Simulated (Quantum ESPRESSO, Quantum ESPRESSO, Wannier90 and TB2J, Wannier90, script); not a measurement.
## TB2J couplings of NiI2 against self-consistent energies

How well do couplings taken about one state of NiI2 predict the energy of another order?

Main program and level: Quantum ESPRESSO, Wannier90 and TB2J; PBE, plane waves, collinear spins.

The database entry behind the starting cell differs from later determinations by our own check (an axis about 0.9 % short against later determinations), so it need not match the best structure at ambient conditions.

### Step 1. Starting point

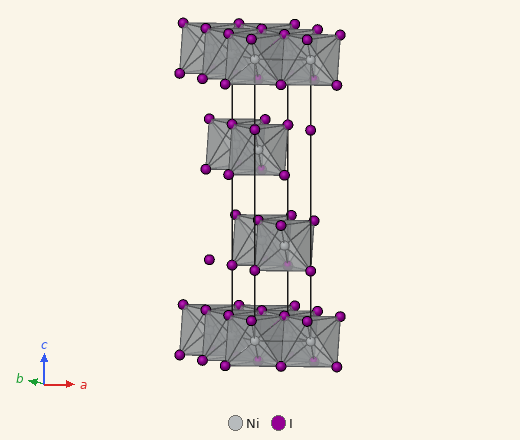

The starting structure, seen slightly off an axis (nickel light grey, iodine purple). 1×2×1 cells are drawn. This picture shows the conventional cell, with its axes. Bonds to atoms that aren't drawn are left out. Some periodic images of atoms are drawn too.

The cell is taken from the Crystallography Open Database. 

### Step 2. Self-consistent run

Isotropic couplings come from the two spin channels of a collinear state, so this run has no spin–orbit coupling. It also sets the energy scale for the windows.

Starting order: parallel moments.

Contents of scf.in:

```
&control
  calculation = 'scf', prefix = 'w', outdir = './tmp', pseudo_dir = './pseudo'
/
&system
  ibrav = 0, nat = 3, ntyp = 2
  ecutwfc = 83
  occupations = 'smearing', smearing = 'fd', degauss = 0.003675
  nbnd = 21
  nspin = 2
  starting_magnetization(1) = 0.167
/
&electrons
  conv_thr = 1e-09, mixing_beta = 0.4, mixing_mode = 'plain', electron_maxstep = 100
/
CELL_PARAMETERS angstrom
 1.94600000 1.12352362 6.54466667
 -1.94600000 1.12352362 6.54466667
 0.00000000 -2.24704725 6.54466667
ATOMIC_SPECIES
 Ni 1.0 Ni.upf
 I 1.0 I.upf
ATOMIC_POSITIONS crystal
 Ni 0.00000000 0.00000000 0.00000000
 I 0.25000000 0.25000000 0.25000000
 I 0.75000000 0.75000000 0.75000000
K_POINTS automatic
 6 6 6 0 0 0
```

On the command line:

```sh
$ OMP_NUM_THREADS=1 mpirun -n 4 pw.x -nk 4 -in scf.in > scf.out
```

The log of the run:

```text
[excerpt: banner, timings and solver notes left out]
Program PWSCF v.7.5 starts
     bravais-lattice index     =            0
     lattice parameter (alat)  =      13.0763  a.u.
     unit-cell volume          =     579.3759 (a.u.)^3
     number of atoms/cell      =            3
     number of atomic types    =            2
     number of electrons       =        32.00
     number of Kohn-Sham states=           21
     kinetic-energy cutoff     =      83.0000  Ry
     charge density cutoff     =     332.0000  Ry
     scf convergence threshold =      1.0E-09
     mixing beta               =       0.4000
     number of iterations used =            8  plain     mixing
     Exchange-correlation= PBE
                           (   1   4   3   4   0   0   0)
     celldm(1)=  13.076288  celldm(2)=   0.000000  celldm(3)=   0.000000
     celldm(4)=   0.000000  celldm(5)=   0.000000  celldm(6)=   0.000000
     crystal axes: (cart. coord. in units of alat)
               a(1) = (   0.281227   0.162367   0.945806 )
               a(2) = (  -0.281227   0.162367   0.945806 )
               a(3) = (   0.000000  -0.324733   0.945806 )
     reciprocal axes: (cart. coord. in units 2 pi/alat)
               b(1) = (  1.777922  1.026484  0.352433 )
               b(2) = ( -1.777922  1.026484  0.352433 )
               b(3) = (  0.000000 -2.052968  0.352433 )
     PseudoPot. # 1 for Ni read from file:
     ./pseudo/Ni.upf
     Pseudo is Norm-conserving + core correction, Zval = 18.0
     Generated using ONCVPSP code by D. R. Hamann
     PseudoPot. # 2 for I  read from file:
     ./pseudo/I.upf
     Pseudo is Norm-conserving + core correction, Zval =  7.0
     Generated using ONCVPSP code by D. R. Hamann
     atomic species   valence    mass     pseudopotential
     Ni               18.00     1.00000     Ni( 1.00)
     I                 7.00     1.00000     I ( 1.00)
     Starting magnetic structure
     atomic species   magnetization
     Ni              0.167
     I               0.000
     12 Sym. Ops., with inversion, found
   Cartesian axes
     site n.     atom                  positions (alat units)
         1        Ni     tau(   1) = (   0.0000000   0.0000000   0.0000000  )
         2        I      tau(   2) = (   0.0000000  -0.0000000   0.7093543  )
         3        I      tau(   3) = (  -0.0000000  -0.0000000   2.1280628  )
[... cut ...]
          k = 0.0000 1.7108 0.0587 (  7418 PWs)   bands (ev):
   -96.0001 -56.3397 -56.2977 -56.2976  -6.4300  -6.0322   2.5281   3.6440
     4.3295   4.5051   4.9031   5.0914   5.3632   5.9387   5.9939   6.9634
     7.5466  11.4294  12.5792  13.4847  13.8983
          k = 0.0000 1.3686 0.1175 (  7395 PWs)   bands (ev):
   -96.0001 -56.3396 -56.2976 -56.2976  -5.9359  -5.7721   1.9907   2.7258
     3.9174   4.4781   4.6639   4.6990   5.2452   5.6883   5.7872   6.9168
     7.4498   9.8522  12.1609  12.4153  13.2564
          k = 1.4816 0.8554-0.2350 (  7420 PWs)   bands (ev):
   -96.0001 -56.3397 -56.2977 -56.2977  -6.3915  -6.0772   2.6832   3.4585
     4.4843   4.5075   4.7153   5.1199   5.3756   5.9183   5.9509   7.0477
     7.5809  11.3939  12.6052  13.3292  13.9165
          k = 1.4816 0.5132-0.1762 (  7404 PWs)   bands (ev):
   -96.0001 -56.3396 -56.2977 -56.2976  -6.0546  -5.8593   2.4386   2.8521
     4.0392   4.3185   4.3684   4.8942   5.3983   5.7124   5.8366   6.9931
     7.1836  10.7325  12.1814  13.3227  13.5200
          k =-0.0000 0.0000-0.5286 (  7422 PWs)   bands (ev):
   -96.0001 -56.3397 -56.2976 -56.2976  -6.5630  -6.2448   2.6997   3.8863
     4.4833   4.4833   5.3919   5.3919   5.4685   6.0081   6.0081   7.6609
     7.6609  11.5717  11.7559  13.4911  13.4911
     the Fermi energy is     6.6768 ev
!    total energy              =    -387.34386040 Ry
     estimated scf accuracy    <          2.3E-10 Ry
     smearing contrib. (-TS)   =      -0.00037227 Ry
     internal energy E=F+TS    =    -387.34348812 Ry
     The total energy is F=E-TS. E is the sum of the following terms:
     one-electron contribution =    -349.44313697 Ry
     hartree contribution      =     185.83791930 Ry
     xc contribution           =     -58.75820431 Ry
     ewald contribution        =    -164.98006614 Ry
     total magnetization       =     1.97 Bohr mag/cell
     absolute magnetization    =     2.04 Bohr mag/cell
     convergence has been achieved in  14 iterations
     XML data file, charge density, pseudopotentials, collected wavefunctions
     Called by init_run:
     Called by electrons:
     Called by c_bands:
     Called by *egterg:
     Called by h_psi:
                                        0.00s GPU  (     871 calls)
     General routines
     Parallel routines
=------------------------------------------------------------------------------=
   JOB DONE.
=------------------------------------------------------------------------------=
=------------------------------------------------------------------------------=
   JOB DONE.
=------------------------------------------------------------------------------=
```

Wall time 1.8 min (4 MPI ranks of Intel Xeon Platinum 8488C (Sapphire Rapids), shared host); 7.1 min of CPU time.

Numbers from this step:

```yaml
fermi_energy: 6.677 eV
magnetization: 1.97 μB
absolute_magnetization: 2.04 μB
```

Spin moment in the sphere by atom:

```tsv
atom	spin moment in the sphere (μB)
Ni1	1.28
I2	0.23
I3	0.23
```

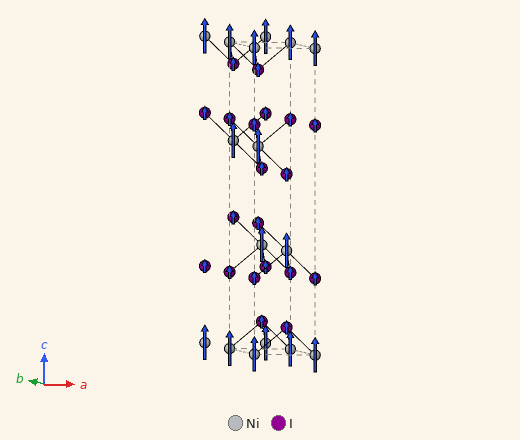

Spin moment in the sphere as arrows, the longest 1.28 μB. Up and down stand for the sign. Arrows give size and sign along the axis of quantisation, drawn up and down the page. Each arrow also spans its atom, so small moments look longer than they are. Bonds to atoms that aren't drawn are left out. 1×2×1 conventional cells are drawn. Some periodic images of atoms are drawn too.

The run ends ferromagnetic, in the typed pattern.

### Step 3. Non-self-consistent run

This interface needs every point of a uniform mesh, without symmetry, and many empty states for the outer window.

Contents of nscf.in:

```
&control
  calculation = 'nscf', prefix = 'w', outdir = './tmp', pseudo_dir = './pseudo', verbosity = 'low'
/
&system
  ibrav = 0, nat = 3, ntyp = 2
  ecutwfc = 83
  occupations = 'smearing', smearing = 'fd', degauss = 0.003675
  nbnd = 27
  nspin = 2
  starting_magnetization(1) = 0.167
  nosym = .true., noinv = .true.
/
&electrons
  conv_thr = 1e-09, mixing_beta = 0.4, mixing_mode = 'plain', electron_maxstep = 100, diago_full_acc = .true.
/
CELL_PARAMETERS angstrom
 1.94600000 1.12352362 6.54466667
 -1.94600000 1.12352362 6.54466667
 0.00000000 -2.24704725 6.54466667
ATOMIC_SPECIES
 Ni 1.0 Ni.upf
 I 1.0 I.upf
ATOMIC_POSITIONS crystal
 Ni 0.00000000 0.00000000 0.00000000
 I 0.25000000 0.25000000 0.25000000
 I 0.75000000 0.75000000 0.75000000
K_POINTS crystal
64
 0.0000000000 0.0000000000 0.0000000000 0.01562500
 0.0000000000 0.0000000000 0.2500000000 0.01562500
 0.0000000000 0.0000000000 0.5000000000 0.01562500
 ... (the rest of the uniform mesh)
```

On the command line:

```sh
$ OMP_NUM_THREADS=1 mpirun -n 4 pw.x -nk 4 -in nscf.in > nscf.out
```

The log of the run:

```text
[excerpt: banner, timings and solver notes left out]
[banner, memory and clock lines left out]
     bravais-lattice index     =            0
     lattice parameter (alat)  =      13.0763  a.u.
     unit-cell volume          =     579.3759 (a.u.)^3
     number of atoms/cell      =            3
     number of atomic types    =            2
     number of electrons       =        32.00
     number of Kohn-Sham states=           27
     kinetic-energy cutoff     =      83.0000  Ry
     charge density cutoff     =     332.0000  Ry
[...]
new r_m :   0.1657 (alat units)  2.1667 (a.u.) for type    2
     The potential is recalculated from file :
     ./tmp/w.save/charge-density
     Starting wfcs are   18 randomized atomic wfcs +    9 random wfcs
     Band Structure Calculation
     End of band structure calculation
     Number of k-points >= 100: set verbosity='high' to print the bands.
     the Fermi energy is     6.6326 ev
     (compare with:     6.6768 eV, computed in scf)
     XML data file, pseudopotentials, collected wavefunctions
                                        0.00s GPU  (    1473 calls)
                                        0.00s GPU  (    1473 calls)
```

Run time: 2.5 min. Hardware: 4 MPI ranks.

### Step 4. The interface to Wannier90, spin up

Overlaps and projections are written for Wannier90; the same call with spin_component = 'down' serves the other channel.

Contents of pw2wan.in:

```
&inputpp
  outdir = './tmp', prefix = 'w', seedname = 'w_up'
  write_mmn = .true., write_amn = .true., spin_component = 'up'
/
```

On the command line:

```sh
$ OMP_NUM_THREADS=1 mpirun -n 4 pw2wannier90.x -in pw2wan.in > pw2wannier90_up.out
```

The log of the run:

```text
[excerpt: banner, timings and solver notes left out]
[banner, memory and clock lines left out]
     Reading nscf_save data
     ./tmp/w.save/
     IMPORTANT: XC functional enforced from input :
     Exchange-correlation= PBE
                           (   1   4   3   4   0   0   0)
     Any further DFT definition will be discarded
     Please, verify this is what you really want
     Reading collected, re-writing distributed wavefunctions
      Spin CASE ( up )
  Wannier mode is: standalone
  -----------------
  *** Reading nnkp
  -----------------
[...]
[... cut ...]
    0.000000   -0.000000    2.128063  1  2  1    1.000000
    0.000000   -0.000000    2.128063  1  3  1    1.000000
  Reading data about k-point neighbours
  All neighbours are found
  Opening pp-files
  *** Compute  A projections
  Number of local k points =      128
  AMN calculated
  ---------------
  *** Compute  M
  ---------------
  Number of local k points =      128
  MMN calculated
  *** Orbital terms are not computed
  *** SHC terms are not computed
  ----------------
  *** Write bands
  ----------------
  *** Plot info is not printed
  *** Parity info is not printed
  ------------
  *** Stop pp
  ------------
     Internal routines:
     Internal routines:
```

Wall time 20 s (4 MPI ranks); 78 s of CPU time.

### Step 5. A changed input

This run tests a mistake that is easy to make.

Contents of w_up.win:

```
num_wann = 14
num_bands = 23
exclude_bands = 1-4
dis_win_max = 17.12
dis_froz_max = 13.05
dis_num_iter = 200
dis_conv_tol = 1e-7
dis_mix_ratio = 0.8
num_iter = 0
conv_tol = 1e-6
conv_window = 4
num_print_cycles = 50
guiding_centres = true
write_hr = true
write_xyz = true
begin projections
f=0.000000,0.000000,0.000000:s;d
f=0.250000,0.250000,0.250000:s;p
f=0.750000,0.750000,0.750000:s;p
end projections
begin unit_cell_cart
ang
 1.94600000 1.12352362 6.54466667
 -1.94600000 1.12352362 6.54466667
 0.00000000 -2.24704725 6.54466667
end unit_cell_cart
begin atoms_frac
Ni 0.00000000 0.00000000 0.00000000
I 0.25000000 0.25000000 0.25000000
I 0.75000000 0.75000000 0.75000000
end atoms_frac
mp_grid = 4 4 4
begin kpoints
 0.0000000000 0.0000000000 0.0000000000
 0.0000000000 0.0000000000 0.2500000000
 0.0000000000 0.0000000000 0.5000000000
 ... (the rest of the uniform mesh)
end kpoints
```

On the command line:

```sh
$ OMP_NUM_THREADS=1 wannier90.x w_up > wannier90_bad.out
```

The log of the run:

```text
[excerpt: banners, tables of k-points and intermediate centres left out]
                                    SYSTEM
                                    ------
                              Lattice Vectors (Ang)
                    a_1     1.946000   1.123524   6.544667
                    a_2    -1.946000   1.123524   6.544667
                    a_3     0.000000  -2.247047   6.544667
                   Unit Cell Volume:      85.85465  (Ang^3)
                        Reciprocal-Space Vectors (Ang^-1)
                    b_1     1.614385   0.932065   0.320016
[...]
|                   Outer:   -7.07138  to   17.12000  (eV)                   |
 |                   Inner:   -7.07138  to   13.05000  (eV)                   |
 +----------------------------------------------------------------------------+
 ERROR AT K-POINT    1 THERE ARE 15 BANDS INSIDE THE INNER WINDOW AND ONLY14 TARGET BANDS
BANDS: (eV)  -7.07138   -6.09145    1.25854    3.07306    3.07306    4.45938    4.45938    4.61589    5.79226    5.97356
   5.97356    6.48930    6.48930   10.12030   11.14761   13.05177   13.05177   14.79682   15.22732   15.22732
  15.75105
 Exiting.......
 dis_windows: More states in the frozen window than target WFs
 (rank: 0)
```

The run ended with an error.

The program's message: “dis_windows: More states in the frozen window than target WFs”

The fault put into the input: more frozen states than functions.

Every frozen state needs a function of its own, and at some k-point this window holds more states than there are functions. The top of the frozen window has to come down.

### Step 6. Wannier90, spin up

The subspace is chosen for smoothness across the zone with the frozen states kept; with no localisation steps the functions are the projections of the trial orbitals on that subspace.

Changes to w_up.win since step 5:

```diff
@@ -4,3 +4,3 @@
 dis_win_max = 17.12
-dis_froz_max = 13.05
+dis_froz_max = 9.68
 dis_num_iter = 200
```

On the command line:

```sh
$ OMP_NUM_THREADS=1 mpirun -n 4 wannier90.x w_up > wannier90_up.out
```

The log of the run:

```text
[excerpt: banners, tables of k-points and intermediate centres left out]
                                    SYSTEM
                                    ------
                              Lattice Vectors (Ang)
                    a_1     1.946000   1.123524   6.544667
                    a_2    -1.946000   1.123524   6.544667
                    a_3     0.000000  -2.247047   6.544667
                   Unit Cell Volume:      85.85465  (Ang^3)
                        Reciprocal-Space Vectors (Ang^-1)
                    b_1     1.614385   0.932065   0.320016
[...]
 All done: wannier90 exiting
```

Read from the output:

- gauge-invariant spread: 15.21 Å²
- diagonal spread: 0.01263 Å²
- off-diagonal spread: 5.875 Å²
- total spread: 21.10 Å²

Interpolated by postw90 (geninterp) along a path through the zone, the model misses the run's bands near the Fermi energy by 38 meV r.m.s. (139 meV at most).

### Step 7. Wannier90, spin down

w_dn.win is the same file as w_up.win; the overlaps are those of the other spin channel.

On the command line:

```sh
$ OMP_NUM_THREADS=1 mpirun -n 4 wannier90.x w_dn > wannier90_dn.out
```

The log of the run:

```text
[excerpt: banners, tables of k-points and intermediate centres left out]
                                    SYSTEM
                                    ------
                              Lattice Vectors (Ang)
                    a_1     1.946000   1.123524   6.544667
                    a_2    -1.946000   1.123524   6.544667
                    a_3     0.000000  -2.247047   6.544667
                   Unit Cell Volume:      85.85465  (Ang^3)
                        Reciprocal-Space Vectors (Ang^-1)
                    b_1     1.614385   0.932065   0.320016
[...]
 All done: wannier90 exiting
```

Numbers from this step:

```yaml
gauge_invariant_spread: 15.72 Å²
diagonal_spread: 0.01464 Å²
off_diagonal_spread: 5.926 Å²
total_spread: 21.66 Å²
```

Interpolated by postw90 (geninterp) along a path through the zone, the model misses the run's bands near the Fermi energy by 20 meV r.m.s. (104 meV at most).

(Continued in part 2 of 2.)

[Logs and program files are shortened in this print: banners, set-up blocks, solver, clock and traceback lines can be left out without a mark of their own.]

[Logs are printed without paths, hosts, clocks, repeated set-up lines and the standing remarks that a program may print on its own settings, such as how far it seeks lower states.]

[Hosts, paths, dates, database ids (printed as entryN), source tags and the programs' standing remarks are cut or masked in the printed files.]

[Where a cell is said to come from a database of computed structures, the database is the Materials Project.]

[Lattice constants of own cells that a recipe calls measured were typed without a cited source.]
